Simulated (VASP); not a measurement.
**Potential calculation, with input and output: Mg6CrC (part 1 of 2)**

The run: potential calculation of Mg6CrC (Amm2, 8 atoms in the cell). Method and program: Kohn-Sham DFT of a periodic cell, PBE with ULG, VASP PAW PBE potentials, gw, light, spin-polarised (VASP 6.6.1).

The structure derives from a Materials Project entry.

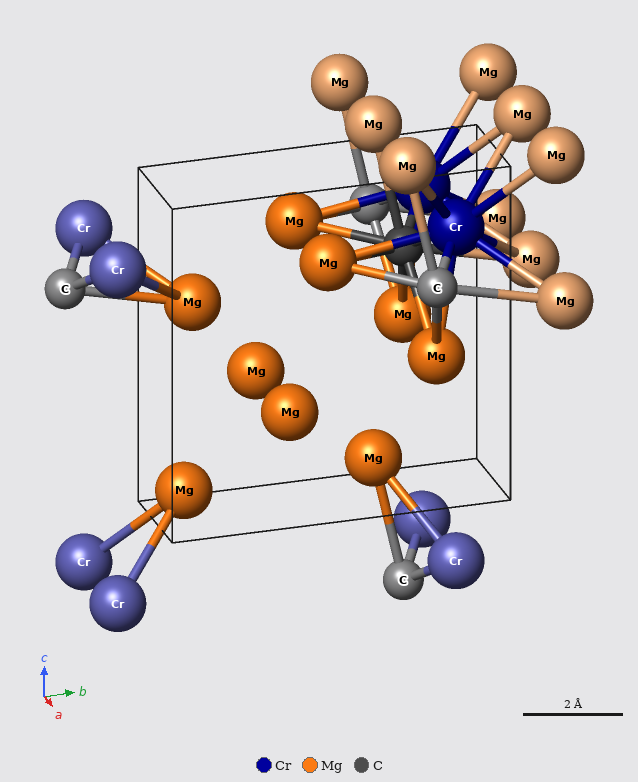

Figure 1. The structure as given in the input (ball-and-stick view of the cell of the calculation, seen slightly off an axis; neighbours outside the cell are drawn fainter).

INCAR
```
PREC     = Accurate       # precision mode
ENCUT    = 550            # plane-wave cutoff, eV
EDIFF    = 1E-4           # SCF threshold, eV
ISMEAR   = -5             # smearing method
SIGMA    = 0.05           # smearing width, eV
LREAL    = Auto         
LASPH    = True           # aspherical terms in the spheres
NELM     = 120            # most SCF steps
ALGO     = Fast           # electronic algorithm
ISIF     = 2              # what is computed and relaxed
LWAVE    = False          # write WAVECAR
LCHARG   = True           # write CHGCAR
ISPIN    = 2              # spin polarisation
MAGMOM   = 0 0 0 0 0 0 0 0 # initial moments
LORBIT   = 11             # projections on sites
LMAXMIX  = 4              # l up to which the mixer works
GGA      = PE             # functional
IVDW     = 3              # dispersion correction
LVHAR    = True
```

KPOINTS
```
regular mesh
0
Gamma
  9 4 4
```

POSCAR
```
Mg6CrC
1.0
    3.1111520000      0.0000000000      0.0000000000
    0.0000000000      4.8519855000      5.1720795000
    0.0000000000     -4.8519855000      5.1720795000
Cr Mg C
1 6 1
Direct
    0.0000000000      0.8389580000      0.8389580000
    0.5000000000      0.0842310000      0.0842310000
    0.5000000000      0.1098000000      0.6448920000
    0.5000000000      0.6448920000      0.1098000000
    0.0000000000      0.3469750000      0.3469750000
    0.0000000000      0.4608090000      0.7810070000
    0.0000000000      0.7810070000      0.4608090000
    0.5000000000      0.7333280000      0.7333280000
```

Run as:
```bash
cat potpaw_PBE.64/Cr_sv_GW/POTCAR potpaw_PBE.64/Mg_GW/POTCAR potpaw_PBE.64/C_GW/POTCAR > POTCAR
mpirun -np 1 vasp_std > vasp.out
```

OSZICAR
```
N       E                     dE             d eps       ncg     rms          rms(c)
DAV:   1     0.224797640887E+03    0.22480E+03   -0.13929E+04  3880   0.136E+03
DAV:   2    -0.304249353082E+01   -0.22784E+03   -0.22096E+03  4980   0.580E+02
DAV:   3    -0.334794629430E+02   -0.30437E+02   -0.29430E+02  5192   0.162E+02
DAV:   4    -0.360815057425E+02   -0.26020E+01   -0.25132E+01  5032   0.456E+01
DAV:   5    -0.363071727070E+02   -0.22567E+00   -0.21440E+00  5220   0.118E+01    0.249E+01
RMM:   6    -0.283369113876E+02    0.79703E+01   -0.92278E+01  3210   0.390E+02    0.163E+01
RMM:   7    -0.235277603598E+02    0.48092E+01   -0.29413E+01  3338   0.198E+02    0.659E+00
RMM:   8    -0.286665561259E+02   -0.51388E+01   -0.57827E+01  5144   0.473E+01    0.896E+00
RMM:   9    -0.271062616160E+02    0.15603E+01   -0.50283E+00  3277   0.105E+02    0.545E+00
RMM:  10    -0.286070268517E+02   -0.15008E+01   -0.89183E+00  4383   0.650E+01    0.875E+00
RMM:  11    -0.274429363334E+02    0.11641E+01   -0.13313E+00  4057   0.354E+01    0.291E+00
RMM:  12    -0.275370588719E+02   -0.94123E-01   -0.15308E+00  5286   0.903E+00    0.216E+00
RMM:  13    -0.276439887706E+02   -0.10693E+00   -0.10298E+00  5158   0.459E+00    0.290E+00
RMM:  14    -0.278431066320E+02   -0.19912E+00   -0.10144E+00  5113   0.773E+00    0.500E+00
RMM:  15    -0.279262640255E+02   -0.83157E-01   -0.57396E-01  5177   0.350E+00    0.572E+00
RMM:  16    -0.279552637961E+02   -0.29000E-01   -0.31597E-01  5269   0.256E+00    0.608E+00
RMM:  17    -0.279567290687E+02   -0.14653E-02   -0.16853E-01  4807   0.189E+00    0.619E+00
RMM:  18    -0.280535647516E+02   -0.96836E-01   -0.17757E-01  5012   0.214E+00    0.684E+00
RMM:  19    -0.281814442034E+02   -0.12788E+00   -0.19016E-01  5185   0.339E+00    0.781E+00
RMM:  20    -0.281570515261E+02    0.24393E-01   -0.90388E-02  4960   0.208E+00    0.789E+00
RMM:  21    -0.278784584939E+02    0.27859E+00   -0.11025E-01  5239   0.677E+00    0.584E+00
RMM:  22    -0.278799670861E+02   -0.15086E-02   -0.38712E-02  5125   0.118E+00    0.576E+00
RMM:  23    -0.278800094157E+02   -0.42330E-04   -0.21377E-02  4662   0.127E+00    0.569E+00
RMM:  24    -0.278890344802E+02   -0.90251E-02   -0.16076E-02  4344   0.107E+00    0.571E+00
RMM:  25    -0.278133826172E+02    0.75652E-01   -0.39324E-02  5092   0.250E+00    0.474E+00
RMM:  26    -0.277945172283E+02    0.18865E-01   -0.21589E-02  4753   0.110E+00    0.441E+00
RMM:  27    -0.278035715349E+02   -0.90543E-02   -0.90603E-03  4218   0.737E-01    0.447E+00
RMM:  28    -0.277385660937E+02    0.65005E-01   -0.41424E-02  5463   0.326E+00    0.349E+00
RMM:  29    -0.276744871394E+02    0.64079E-01   -0.93804E-02  5412   0.383E+00    0.209E+00
RMM:  30    -0.276806663560E+02   -0.61792E-02   -0.18785E-02  4829   0.116E+00    0.217E+00
RMM:  31    -0.276977723155E+02   -0.17106E-01   -0.78790E-03  4687   0.127E+00    0.253E+00
RMM:  32    -0.276734387443E+02    0.24334E-01   -0.21589E-02  5140   0.213E+00    0.214E+00
RMM:  33    -0.276424826436E+02    0.30956E-01   -0.67409E-02  5392   0.339E+00    0.103E+00
RMM:  34    -0.276377237634E+02    0.47589E-02   -0.45224E-02  5043   0.187E+00    0.561E-01
RMM:  35    -0.276381338082E+02   -0.41004E-03   -0.29484E-02  4967   0.127E+00    0.331E-01
RMM:  36    -0.276392663037E+02   -0.11325E-02   -0.12584E-02  4759   0.854E-01    0.266E-01
RMM:  37    -0.276397010167E+02   -0.43471E-03   -0.10444E-02  4684   0.887E-01    0.155E-01
RMM:  38    -0.276402005900E+02   -0.49957E-03   -0.30993E-03  3710   0.689E-01    0.145E-01
RMM:  39    -0.276405508545E+02   -0.35026E-03   -0.23945E-03  3305   0.495E-01    0.136E-01
RMM:  40    -0.276407985968E+02   -0.24774E-03   -0.18124E-03  3250   0.665E-01    0.134E-01
RMM:  41    -0.276409118204E+02   -0.11322E-03   -0.14268E-03  3061   0.576E-01    0.119E-01
RMM:  42    -0.276410520750E+02   -0.14025E-03   -0.89665E-04  2700   0.535E-01    0.100E-01
RMM:  43    -0.276411414796E+02   -0.89405E-04   -0.73634E-04  2621   0.447E-01
   1 F= -.27884716E+02 E0= -.27884716E+02  d E =0.000000E+00  mag=     0.0192
```

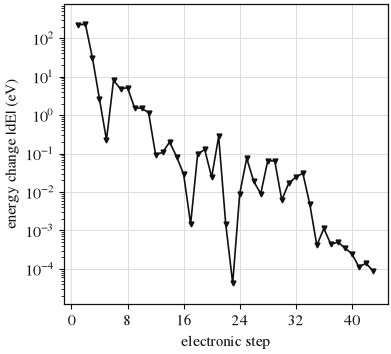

Figure 2. Convergence of the self-consistent field: energy change |dE| against the electronic step. It takes 43 electronic steps. The density is held fixed in the first few steps, and dE rises again when its update begins.

Parts of OUTCAR
```
PREC = Accurate
   ENCUT = 550
   EDIFF = 1E-4
   ISMEAR = -5
   LREAL = Auto
   LASPH = True
   NELM = 120
   ISIF = 2
   ISPIN = 2
   LORBIT = 11
   GGA = PE
   IVDW = 3
  IVDW =   3
  VDW_C6 =    0.096   0.706   2.863 Jnm^6/mol
  VDW_R0 =    3.023   3.021   3.851 A
  VDW_RADIUS =    50.000 A
  VDW_S6 =    0.7012 A
  VDW_D =    0.6966 A

 ion  position               nearest neighbor table
   1  0.000  0.839  0.839-   8 1.90   8 1.90
   2  0.500  0.084  0.084-
   3  0.500  0.110  0.645-
   4  0.500  0.645  0.110-
   5  0.000  0.347  0.347-
   6  0.000  0.461  0.781-
   7  0.000  0.781  0.461-
   8  0.500  0.733  0.733-   1 1.90   1 1.90

  LATTYP: Found a base centered orthorhombic cell.
 ALAT       =     9.7039710000
 B/A-ratio  =     1.0659717553
 C/A-ratio  =     0.3206060694

  Lattice vectors:

 A1 = (   0.0000000000,   4.8519855000,  -5.1720795000)
 A2 = (   0.0000000000,   4.8519855000,   5.1720795000)
 A3 = (   3.1111520000,   0.0000000000,   0.0000000000)

Analysis of symmetry for initial positions (statically):
=====================================================================
 Subroutine PRICEL returns:
 Original cell was already a primitive cell.

 Routine SETGRP: Setting up the symmetry group for a
 base centered orthorhombic supercell.

 Subroutine GETGRP returns: Found  4 space group operations
 (whereof  4 operations were pure point group operations)
 out of a pool of  8 trial point group operations.

The static configuration has the point symmetry C_2v.

Analysis of symmetry for dynamics (positions and initial velocities):
=====================================================================
 Subroutine PRICEL returns:
 Original cell was already a primitive cell.

 Routine SETGRP: Setting up the symmetry group for a
 base centered orthorhombic supercell.

 Subroutine GETGRP returns: Found  4 space group operations
 (whereof  4 operations were pure point group operations)
 out of a pool of  8 trial point group operations.

The dynamic configuration has the point symmetry C_2v.

Analysis of structural, dynamic, and magnetic symmetry:
=====================================================================
 Subroutine PRICEL returns:
 Original cell was already a primitive cell.

 Routine SETGRP: Setting up the symmetry group for a
 base centered orthorhombic supercell.

 Subroutine GETGRP returns: Found  4 space group operations
 (whereof  4 operations were pure point group operations)
 out of a pool of  8 trial point group operations.

The overall configuration has the point symmetry C_2v.

 Subroutine INISYM returns: Found  4 space group operations
 (whereof  4 operations are pure point group operations),
 and found     1 'primitive' translations

----------------------------------------------------------------------------------------

                                     Primitive cell

  volume of cell :     156.1478

  direct lattice vectors                    reciprocal lattice vectors
     3.111152000  0.000000000  0.000000000     0.321424347  0.000000000  0.000000000
     0.000000000  4.851985500  5.172079500     0.000000000  0.103050597  0.096672915
     0.000000000 -4.851985500  5.172079500     0.000000000 -0.103050597  0.096672915

  length of vectors
     3.111152000  7.091697233  7.091697233     0.321424347  0.141297834  0.141297834

  position of ions in fractional coordinates (direct lattice)
     0.000000000  0.838958000  0.838958000
     0.500000000  0.084231000  0.084231000
     0.500000000  0.109800000  0.644892000
     0.500000000  0.644892000  0.109800000
     0.000000000  0.346975000  0.346975000
     0.000000000  0.460809000  0.781007000
     0.000000000  0.781007000  0.460809000
     0.500000000  0.733328000  0.733328000

  ion indices of the primitive-cell ions
   primitive index   ion index
                 1           1
                 2           2
                 3           3
                 4           4
                 5           5
                 6           6
                 7           7
                 8           8

----------------------------------------------------------------------------------------

 KPOINTS: regular mesh

Automatic generation of k-mesh.
 Grid dimensions read from file:
 generate k-points for:    9    4    4

 Generating k-lattice:

  Cartesian coordinates                     Fractional coordinates (reciprocal lattice)
     0.035713816  0.000000000  0.000000000     0.111111111  0.000000000  0.000000000
     0.000000000  0.025762649  0.024168229     0.000000000  0.250000000  0.000000000
     0.000000000 -0.025762649  0.024168229     0.000000000  0.000000000  0.250000000

  Length of vectors
     0.035713816  0.035324458  0.035324458

  Shift w.r.t. Gamma in fractional coordinates (k-lattice)
     0.000000000  0.000000000  0.000000000

 TETIRR: Found    218 inequivalent tetrahedra from      864

 Subroutine IBZKPT returns following result:
 ===========================================

 Found     35 irreducible k-points:

 Following reciprocal coordinates:
            Coordinates               Weight
  0.000000  0.000000  0.000000      1.000000
  0.111111  0.000000  0.000000      2.000000
  0.222222  0.000000  0.000000      2.000000
  0.333333  0.000000  0.000000      2.000000
  0.444444  0.000000  0.000000      2.000000
  0.000000  0.250000  0.000000      4.000000
  0.111111  0.250000  0.000000      8.000000
  0.222222  0.250000  0.000000      8.000000
  0.333333  0.250000  0.000000      8.000000
  0.444444  0.250000  0.000000      8.000000
  0.000000  0.500000  0.000000      2.000000
  0.111111  0.500000  0.000000      4.000000
  0.222222  0.500000  0.000000      4.000000
  0.333333  0.500000  0.000000      4.000000
  0.444444  0.500000  0.000000      4.000000
  0.000000  0.250000  0.250000      2.000000
  0.111111  0.250000  0.250000      4.000000
  0.222222  0.250000  0.250000      4.000000
  0.333333  0.250000  0.250000      4.000000
  0.444444  0.250000  0.250000      4.000000
  0.000000  0.500000  0.250000      4.000000
  0.111111  0.500000  0.250000      8.000000
  0.222222  0.500000  0.250000      8.000000
  0.333333  0.500000  0.250000      8.000000
 [... further k-points ...]
   k-points           NKPTS =     35   k-points in BZ     NKDIM =     35   number of bands    NBANDS=     20
   number of dos      NEDOS =    301   number of ions     NIONS =      8
   total plane-waves  NPLWV =  69984
   dimension x,y,z NGX =    24 NGY =   54 NGZ =   54
   dimension x,y,z NGXF=    48 NGYF=  108 NGZF=  108
   ions per type =               1   6   1
   NGX,Y,Z   is equivalent  to a cutoff of  12.82, 12.66, 12.66 a.u.
   NGXF,Y,Z  is equivalent  to a cutoff of  25.65, 25.32, 25.32 a.u.
 SYSTEM =  unknown system
   PREC   = accura    normal or accurate (medium, high low for compatibility)
   ISTART =      0    job   : 0-new  1-cont  2-samecut
   ICHARG =      2    charge: 1-file 2-atom 10-const
   ISPIN  =      2    spin polarized calculation?
   LNONCOLLINEAR =      F non collinear calculations
   LSORBIT =      F    spin-orbit coupling
   LASPH  =      T    aspherical Exc in radial PAW
   ENCUT  =  550.0 eV  40.42 Ry    6.36 a.u.   5.95 13.56 13.56*2*pi/ulx,y,z
   NELM   =    120;   NELMIN=  2; NELMDL= -5     # of ELM steps
   EDIFF  = 0.1E-03   stopping-criterion for ELM
   LREAL  =      T    real-space projection
   EDIFFG = 0.1E-02   stopping-criterion for IOM
   NSW    =      0    number of steps for IOM
   IBRION =     -1    ionic relax: 0-MD 1-quasi-New 2-CG
   NFREE  =      0    steps in history (QN), initial steepest desc. (CG)
   ISIF   =      2    stress and relaxation
   ISYM   =      2    0-nonsym 1-usesym 2-fastsym
   POTIM  = 0.5000    time-step for ionic-motion
   TEBEG  =    0.0;   TEEND  =   0.0 temperature during run
   PSTRESS=    0.0 pullay stress
   NELECT =      30.0000    total number of electrons
   NUPDOWN=      -1.0000    fix difference up-down
   EMIN   =  10.00;   EMAX   =-10.00  energy-range for DOS
   EFERMI =   0.00;   METHOD = LEGACY
   ISMEAR =    -5;   SIGMA  =   0.05  broadening in eV -4-tet -1-fermi 0-gaus
   EFERMI_NEDOS =   21; number of points for ismear=-14 and -15
   IALGO  =     68    algorithm
   IMIX   =      4    mixing-type and parameters
     AMIX     =   0.40;   BMIX     =  1.00
     AMIX_MAG =   1.60;   BMIX_MAG =  1.00
  volume/ion in A,a.u.               =      19.52       131.72
  Fermi-wavevector in a.u.,A,eV,Ry     =   0.944648  1.785126 12.141289  0.892360
  Thomas-Fermi vector in A             =   2.072473
   LORBIT       =     11    0 simple, 1 ext, 2 COOP (PROOUT), +10 PAW based schemes
   GGA     = PE    functional components
   LHFCALC =     F    Hartree Fock is set to
   AEXX    =    0.0000 exact exchange contribution
   IVDW    =     3    specifies the selected vdW correction
   LEPSILON=     F    determine dielectric tensor
   LRPA    =     F    only Hartree local field effects (RPA)
 spin polarized calculation
 RMM-DIIS sequential band-by-band and
 Fermi weights with tetrahedron method with Bloechl corrections
  energy-cutoff  :      550.00
  volume of cell :      156.15
 maximum number of plane-waves:      4610
 NGX is ok and might be reduce to    24
   NGX = 11   NGY = 27   NGZ = 27

 number of electron      29.9999989 magnetization      -0.0065151

 number of electron      29.9999990 magnetization       0.0225971
```

Time and hardware: the VASP run behind this (8 atoms in its input) took 14 min of wall time on one MPI rank of Intel Xeon 6975P-C (Granite Rapids). The host was shared with other jobs, which can slow a run.
